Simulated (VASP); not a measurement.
# Band-edge properties of CdTe

The runs below take CdTe at its given cell and follow the band edges through several levels. The start is a cell from a database of measured crystal structures.

Method: PBEsol; plane waves and PAW (Cd, Te), in the first sound run; inputs show where later runs differ, in VASP 6.6.1.

The database entry behind the starting cell differs from later determinations by our own check (an axis about 1.1 % short against later determinations), so it need not match the best structure at ambient conditions.

## Step 1: The starting structure

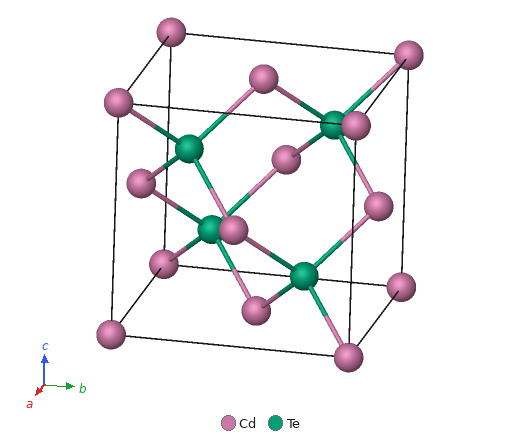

Start, viewed slightly off an axis; cadmium pink, tellurium teal. This picture shows the conventional cell, with its axes. Bonds to atoms that aren't drawn are left out. Some periodic images of atoms are drawn too.

## Step 2: Relaxation of the atoms

The cell is kept as given; the atoms are relaxed first, so that no residual force shifts the band edges.

File INCAR:

```
SYSTEM = CdTe
PREC = Accurate
ENCUT = 400
EDIFF = 1E-06
NELM = 100
ISMEAR = 0
SIGMA = 0.02
LREAL = .FALSE.
ALGO = Normal
GGA = PS
NBANDS = 15
LORBIT = 11
LWAVE = .FALSE.
LCHARG = .FALSE.
KPAR = 4
IBRION = 2
NSW = 40
ISIF = 2
EDIFFG = -0.005
```

File POSCAR:

```
CdTe
1.0
    0.0000000000      3.2050000000      3.2050000000
    3.2050000000      0.0000000000      3.2050000000
    3.2050000000      3.2050000000      0.0000000000
Cd Te
1 1
Direct
    0.0000000000      0.0000000000      0.0000000000
    0.7500000000      0.7500000000      0.7500000000
```

File KPOINTS:

```
Automatic mesh
0
Gamma
8 8 8
0 0 0
```

The projector-augmented-wave data sets are Cd and Te (PBE family, release 64).

Run with:

```
> mpirun -np 4 vasp_std
```

What it wrote:

```text
[banner, memory and clock lines left out]
running    4 mpi-ranks, on    1 nodes
 distrk:  each k-point on    1 cores,    4 groups
 distr:  one band on    1 cores,    1 groups

 POSCAR found type information on POSCAR CdTe
 POSCAR found :  2 types and       2 ions
|                                                                             |
|               ----> ADVICE to this user running VASP <----                  |
|                                                                             |
|     You enforced a specific xc type in the INCAR file but a different       |
|     [... a line on the potential file left out ...]
|     I HOPE YOU KNOW WHAT YOU ARE DOING!                                     |
|                                                                             |

 LDA part: xc-table for (Slater+PW92), standard interpolation
 POSCAR, INCAR and KPOINTS ok, starting setup
 FFT: planning ... GRIDC
 FFT: planning ... GRID_SOFT
 FFT: planning ... GRID
 WAVECAR not read
 entering main loop
       N       E                     dE             d eps       ncg     rms          rms(c)
DAV:   1     0.845079939134E+02    0.84508E+02   -0.72540E+03   886   0.840E+02
DAV:   2    -0.285053516895E+01   -0.87359E+02   -0.84059E+02  1031   0.227E+02
DAV:   3    -0.570302875530E+01   -0.28525E+01   -0.28491E+01  1010   0.431E+01
DAV:   4    -0.572948662958E+01   -0.26458E-01   -0.26457E-01  1319   0.361E+00
DAV:   5    -0.572953709467E+01   -0.50465E-04   -0.50465E-04  1101   0.145E-01    0.589E+00
DAV:   6    -0.549227990350E+01    0.23726E+00   -0.45523E-01   968   0.907E+00    0.486E+00
DAV:   7    -0.547370441738E+01    0.18575E-01   -0.10860E-01   954   0.229E+00    0.191E+00
DAV:   8    -0.547272333967E+01    0.98108E-03   -0.10528E-02   968   0.125E+00    0.534E-01
DAV:   9    -0.547267958941E+01    0.43750E-04   -0.73509E-04  1059   0.306E-01    0.132E-01
DAV:  10    -0.547270579023E+01   -0.26201E-04   -0.10796E-04  1010   0.984E-02    0.573E-02
DAV:  11    -0.547272772945E+01   -0.21939E-04   -0.47177E-05   976   0.449E-02    0.415E-02
DAV:  12    -0.547272554610E+01    0.21834E-05   -0.43215E-06   968   0.156E-02    0.209E-02
DAV:  13    -0.547272538785E+01    0.15825E-06   -0.48374E-07   666   0.379E-03
   1 F= -.54727254E+01 E0= -.54727254E+01  d E =-.547273E+01
 curvature:   0.00 expect dE= 0.000E+00 dE for cont linesearch  0.000E+00
 trial: gam= 0.00000 g(F)=  0.128E-45 g(S)=  0.000E+00 ort = 0.000E+00 (trialstep = 0.100E+01)
 search vector abs. value=  0.100E-09
 reached required accuracy - stopping structural energy minimisation
```

Run time: 5.2 s. Hardware: 4 MPI ranks of Intel Xeon Platinum 8488C (Sapphire Rapids), shared host; peak memory 0.66 GiB; 19 s of CPU time.

Lines that name or quote the potential files are left out of all logs, and their timing lines are given in words.

Parts of OUTCAR (step 2):

```text
ion  position               nearest neighbor table
   1  0.000  0.000  0.000-   2 2.78   2 2.78   2 2.78   2 2.78
   2  0.750  0.750  0.750-   1 2.78   1 2.78   1 2.78   1 2.78

  LATTYP: Found a face centered cubic cell.
 ALAT       =     6.4100000000

 Subroutine GETGRP returns: Found 24 space group operations
 (whereof 24 operations were pure point group operations)

The static configuration has the point symmetry T_d .

 Found     29 irreducible k-points:

   k-points           NKPTS =     29   k-points in BZ     NKDIM =     29   number of bands    NBANDS=     15

   dimension x,y,z NGX =    30 NGY =   30 NGZ =   30
   dimension x,y,z NGXF=    60 NGYF=   60 NGZF=   60

   ENCUT  =  400.0 eV  29.40 Ry    5.42 a.u.   7.39  7.39  7.39*2*pi/ulx,y,z

   NELECT =      18.0000    total number of electrons

 k-points in reciprocal lattice and weights: Automatic mesh
   0.00000000  0.00000000  0.00000000       0.002
   0.12500000  0.00000000  0.00000000       0.016
   0.25000000  0.00000000  0.00000000       0.016
   0.37500000  0.00000000  0.00000000       0.016
   0.50000000  0.00000000  0.00000000       0.008
   0.12500000  0.12500000  0.00000000       0.012
   0.25000000  0.12500000  0.00000000       0.047
   0.37500000  0.12500000  0.00000000       0.047
   0.50000000  0.12500000  0.00000000       0.047
[...]
-0.37500000  0.50000000  0.12500000       0.023
  -0.25000000  0.50000000  0.25000000       0.012

 average (electrostatic) potential at core
       1 -38.7460       2 -91.0213

 E-fermi :   2.6030

 k-point     1 :       0.0000    0.0000    0.0000
  band No.  band energies     occupation
    ...
      5      -5.5673      2.00000
      6      -5.5673      2.00000
      7       2.5185      2.00000
      8       2.5185      2.00000
      9       2.5185      2.00000
     10       3.2778      0.00000
     11       7.0379      0.00000
     12       7.0379      0.00000
     13       7.0379      0.00000
     14       9.8578      0.00000
    ...

 k-point     2 :       0.1250    0.0000    0.0000
  band No.  band energies     occupation
    ...
      5      -5.5680      2.00000
      6      -5.5680      2.00000
      7       1.2369      2.00000
      8       2.3688      2.00000
      9       2.3688      2.00000
     10       4.1753      0.00000
     11       7.0258      0.00000
     12       7.2617      0.00000
     13       7.2617      0.00000
     14      10.6301      0.00000
    ...

 k-point     3 :       0.2500    0.0000    0.0000
  band No.  band energies     occupation
    ...
      5      -5.5675      2.00000
      6      -5.5675      2.00000
      7      -0.3378      2.00000
      8       2.0544      2.00000
      9       2.0544      2.00000
     10       4.4780      0.00000
     11       7.6107      0.00000
     12       7.6107      0.00000
     13       7.8565      0.00000
     14      10.6637      0.00000
    ...

  Total        0.6374571      0.6374571      0.6374571      0.0000000     -0.0000000      0.0000000
  in kB       15.5112743     15.5112743     15.5112743      0.0000000     -0.0000000      0.0000000
  external PRESSURE =      15.5112743 kB  Pullay stress =       0.0000000 kB

  energy-cutoff  :      400.00
  volume of cell :       65.84
      direct lattice vectors                 reciprocal lattice vectors
     0.000000000  3.205000000  3.205000000    -0.156006240  0.156006240  0.156006240
     3.205000000  0.000000000  3.205000000     0.156006240 -0.156006240  0.156006240
     3.205000000  3.205000000  0.000000000     0.156006240  0.156006240 -0.156006240

 POSITION                                       TOTAL-FORCE (eV/Angst)
 -----------------------------------------------------------------------------------
      0.00000      0.00000      0.00000        -0.000000     -0.000000     -0.000000
      4.80750      4.80750      4.80750         0.000000      0.000000      0.000000
 -----------------------------------------------------------------------------------
    total drift:                                0.000001      0.000001      0.000001

  FREE ENERGIE OF THE ION-ELECTRON SYSTEM (eV)
  ---------------------------------------------------
  free  energy   TOTEN  =        -5.4727253878 eV

  energy  without entropy=       -5.4727253878  energy(sigma->0) =       -5.47272539

 reached required accuracy - stopping structural energy minimisation

 total charge
# of ion       s       p       d       tot
------------------------------------------
    1        0.479   0.339   9.523  10.342
    2        1.351   2.063   0.024   3.437
--------------------------------------------------
tot          1.830   2.402   9.547  13.779

[... 3 further parts left out ...]
```

CONTCAR:

```
CdTe
   1.00000000000000
     0.0000000000000000    3.2050000000000001    3.2050000000000001
     3.2050000000000001    0.0000000000000000    3.2050000000000001
     3.2050000000000001    3.2050000000000001    0.0000000000000000
  Cd              Te
     1     1
Direct
     0.0000000000000000    0.0000000000000000    0.0000000000000000
     0.7500000000000000    0.7500000000000000    0.7500000000000000
```

The gap is read on the k-mesh alone, so it is an upper bound where the band edges lie off the mesh. The PAW data sets were made with PBE, which is usual practice but a small mismatch for other functionals. The run keeps the 24 symmetry operations of its start, so it cannot find a distortion of lower symmetry.

The forces vanish from the start, and no atom moves.

Numbers from this step:

* SCF cycles: 13
* electrons: 18
* bands: 15
* irreducible k-points: 29
* symmetry operations: 24
* free energy (TOTEN): -5.473 eV
* Fermi energy: 2.603 eV
* pressure: 1.551 GPa
* metallic: no
* valence top at k: 0, 0, 0
* conduction bottom at k: 0, 0, 0
* least direct gap at k: 0, 0, 0
* gap on the k-mesh: 0.7593 eV
* least direct gap on the k-mesh: 0.7593 eV

## Step 3: Bands on a dense mesh

A dense even mesh and a path are solved together, since either alone can miss a band edge.

Changes to INCAR since step 2:

```diff
@@ -10,3 +10,3 @@
 GGA = PS
-NBANDS = 15
+NBANDS = 21
 LORBIT = 11
@@ -15,5 +15,2 @@
 KPAR = 4
-IBRION = 2
-NSW = 40
 ISIF = 2
-EDIFFG = -0.005
```

POSCAR is that of step 2.

File KPOINTS:

```
Automatic mesh
0
Gamma
10 10 10
0 0 0
```

File KPOINTS_OPT:

```
Line mode
24
Line-mode
Reciprocal
  0.00000000   0.00000000   0.00000000 GAMMA
  0.50000000   0.00000000   0.50000000 X

  0.50000000   0.00000000   0.50000000 X
  0.50000000   0.25000000   0.75000000 W

  0.50000000   0.25000000   0.75000000 W
  0.37500000   0.37500000   0.75000000 K

  0.37500000   0.37500000   0.75000000 K
  0.00000000   0.00000000   0.00000000 GAMMA

  0.00000000   0.00000000   0.00000000 GAMMA
  0.50000000   0.50000000   0.50000000 L

  0.50000000   0.50000000   0.50000000 L
  0.62500000   0.25000000   0.62500000 U

  0.62500000   0.25000000   0.62500000 U
  0.50000000   0.25000000   0.75000000 W

  0.50000000   0.25000000   0.75000000 W
  0.50000000   0.50000000   0.50000000 L

  0.50000000   0.50000000   0.50000000 L
  0.37500000   0.37500000   0.75000000 K

  0.62500000   0.25000000   0.62500000 U
  0.50000000   0.00000000   0.50000000 X
```

Run with:

```
> mpirun -np 4 vasp_std
```

What it wrote:

```text
[banner, memory and clock lines left out]
running    4 mpi-ranks, on    1 nodes
 distrk:  each k-point on    1 cores,    4 groups
 distr:  one band on    1 cores,    1 groups

 POSCAR found type information on POSCAR CdTe
 POSCAR found :  2 types and       2 ions
 [... a notice as in an earlier step ...]

 LDA part: xc-table for (Slater+PW92), standard interpolation
 POSCAR, INCAR and KPOINTS ok, starting setup
 FFT: planning ... GRIDC
 FFT: planning ... GRID_SOFT
 FFT: planning ... GRID
 WAVECAR not read
 entering main loop
       N       E                     dE             d eps       ncg     rms          rms(c)
DAV:   1     0.903616147734E+02    0.90362E+02   -0.68979E+03  2006   0.602E+02
DAV:   2    -0.229754257536E+01   -0.92659E+02   -0.87950E+02  2234   0.179E+02
DAV:   3    -0.569907890184E+01   -0.34015E+01   -0.33871E+01  2367   0.353E+01
DAV:   4    -0.572997834111E+01   -0.30899E-01   -0.30896E-01  2544   0.302E+00
DAV:   5    -0.573012148106E+01   -0.14314E-03   -0.14314E-03  2422   0.171E-01    0.589E+00
DAV:   6    -0.549354030482E+01    0.23658E+00   -0.30943E-01  2280   0.647E+00    0.477E+00
DAV:   7    -0.547455310088E+01    0.18987E-01   -0.88187E-02  2310   0.164E+00    0.190E+00
DAV:   8    -0.547366619294E+01    0.88691E-03   -0.10866E-02  2252   0.936E-01    0.409E-01
DAV:   9    -0.547363837867E+01    0.27814E-04   -0.76254E-04  2285   0.270E-01    0.106E-01
DAV:  10    -0.547365535988E+01   -0.16981E-04   -0.96626E-05  2265   0.853E-02    0.522E-02
DAV:  11    -0.547367230056E+01   -0.16941E-04   -0.41006E-05  2184   0.394E-02    0.420E-02
DAV:  12    -0.547367110775E+01    0.11928E-05   -0.26193E-06  2259   0.127E-02    0.219E-02
DAV:  13    -0.547367082653E+01    0.28123E-06   -0.11343E-06  1985   0.499E-03
   1 F= -.54736708E+01 E0= -.54736708E+01  d E =-.444911E-19
 Start KPOINTS_OPT (optional k-point list driver)
k-point batch [1-47\240]
       N       E                     dE             ncg
DAV:   1     0.100119731621E+04   -0.17495E+05     2094
DAV:   2    -0.319450350545E+04   -0.41957E+04     2260
DAV:   3    -0.334584894382E+04   -0.15135E+03     2389
DAV:   4    -0.334716164620E+04   -0.13127E+01     2539
DAV:   5    -0.334717576379E+04   -0.14118E-01     2382
DAV:   6    -0.334717614808E+04   -0.38429E-03     2453
DAV:   7    -0.334717616039E+04   -0.12308E-04     2221
DAV:   8    -0.334717616074E+04   -0.35902E-06     1648
[...]
k-point batch [236-240\240]
       N       E                     dE             ncg
DAV:   1     0.207569358112E+05   -0.25998E+04      218
DAV:   2     0.202895990663E+05   -0.46734E+03      243
DAV:   3     0.202731743302E+05   -0.16425E+02      253
DAV:   4     0.202730273982E+05   -0.14693E+00      275
DAV:   5     0.202730270705E+05   -0.32767E-03      271
DAV:   6     0.202730270664E+05   -0.40743E-05      256
DAV:   7     0.202730270664E+05   -0.68019E-07      236
```

Wall time 29 s (4 MPI ranks); peak memory 0.86 GiB; 1.9 min of CPU time.

From OUTCAR (step 3):

```text
The static configuration has the point symmetry T_d .

 Found     47 irreducible k-points:

   k-points           NKPTS =     47   k-points in BZ     NKDIM =     47   number of bands    NBANDS=     21

   NELECT =      18.0000    total number of electrons

 E-fermi :   2.6352

 k-point     1 :       0.0000    0.0000    0.0000
  band No.  band energies     occupation
    ...
      5      -5.5673      2.00000
      6      -5.5673      2.00000
      7       2.5181      2.00000
      8       2.5181      2.00000
      9       2.5181      2.00000
     10       3.2775      0.00000
     11       7.0377      0.00000
     12       7.0377      0.00000
     13       7.0377      0.00000
     14       9.8574      0.00000
    ...

 k-point     2 :       0.1000    0.0000    0.0000
  band No.  band energies     occupation
    ...
      5      -5.5677      2.00000
      6      -5.5677      2.00000
      7       1.5565      2.00000
      8       2.4188      2.00000
      9       2.4188      2.00000
     10       4.0021      0.00000
     11       6.9939      0.00000
     12       7.1882      0.00000
     13       7.1882      0.00000
     14      10.4106      0.00000
    ...

  Total        0.6347423      0.6347423      0.6347423      0.0000000      0.0000000      0.0000000
  in kB       15.4452142     15.4452142     15.4452142      0.0000000      0.0000000      0.0000000
  external PRESSURE =      15.4452142 kB  Pullay stress =       0.0000000 kB

 POSITION                                       TOTAL-FORCE (eV/Angst)
 -----------------------------------------------------------------------------------
      0.00000      0.00000      0.00000         0.000000      0.000000     -0.000000
      4.80750      4.80750      4.80750        -0.000000     -0.000000      0.000000
 -----------------------------------------------------------------------------------
    total drift:                                0.000001      0.000001      0.000001

  FREE ENERGIE OF THE ION-ELECTRON SYSTEM (eV)
  ---------------------------------------------------
  free  energy   TOTEN  =        -5.4736708265 eV

  energy  without entropy=       -5.4736708265  energy(sigma->0) =       -5.47367083

 total charge
# of ion       s       p       d       tot
------------------------------------------
    1        0.480   0.339   9.523  10.342
    2        1.351   2.062   0.024   3.437
--------------------------------------------------
tot          1.831   2.401   9.547  13.779

[... 7 parts as in an earlier step ...]

[... 5 further parts left out ...]
```

Numbers from this step:

* bands: 21
* irreducible k-points: 47
* free energy (TOTEN): -5.474 eV
* Fermi energy: 2.635 eV
* pressure: 1.545 GPa
* least gap on mesh and path: 0.7594 eV
* least direct gap on mesh and path: 0.7594 eV

Electronic bands along the path, in eV, zero at the valence-band top; v1 is the highest filled band, c1 the lowest empty one:

```tsv
point	v4	v3	v2	v1	c1	c2	c3	c4
Γ	-8.09	0.00	0.00	0.00	0.76	4.52	4.52	4.52
X	-7.56	-4.51	-2.00	-2.00	2.41	2.58	8.91	9.24
W	-7.47	-4.39	-2.49	-2.38	4.33	4.58	5.52	6.17
K	-7.51	-4.41	-2.75	-1.66	2.78	4.50	7.31	7.49
Γ	-8.09	0.00	0.00	0.00	0.76	4.52	4.52	4.52
L	-7.71	-4.67	-0.83	-0.83	1.76	5.11	5.11	6.94
U	-7.51	-4.41	-2.75	-1.66	2.78	4.50	7.31	7.49
W	-7.47	-4.39	-2.49	-2.38	4.33	4.58	5.52	6.17
L	-7.71	-4.67	-0.83	-0.83	1.76	5.11	5.11	6.94
K	-7.51	-4.41	-2.75	-1.66	2.78	4.50	7.31	7.49
jump to U	-7.51	-4.41	-2.75	-1.66	2.78	4.50	7.31	7.49
X	-7.56	-4.51	-2.00	-2.00	2.41	2.58	8.91	9.24
```

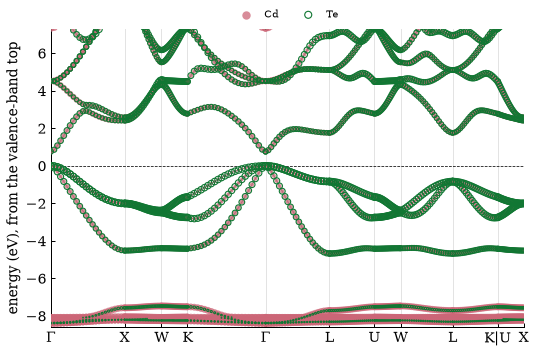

Electronic bands along the path; dots are coloured as in the legend, and their area grows with the weight.

The path shows a direct gap of 0.76 eV (valence top at Γ, conduction bottom at Γ).

(Part 1 of 7 ends here.)

[Lines on the potential files, build, host, timing and source positions are cut from VASP's logs without a mark.]

[Logs are printed without paths, hosts, clocks, repeated set-up lines and the standing remarks that a program may print on its own settings, such as how far it seeks lower states.]

[Hosts, paths, dates, database ids (printed as entryN), source tags and the programs' standing remarks are cut or masked in the printed files.]

[In band tables of VASP the shares of atoms and orbitals are scaled to a sum of 1 inside the atoms' spheres.]
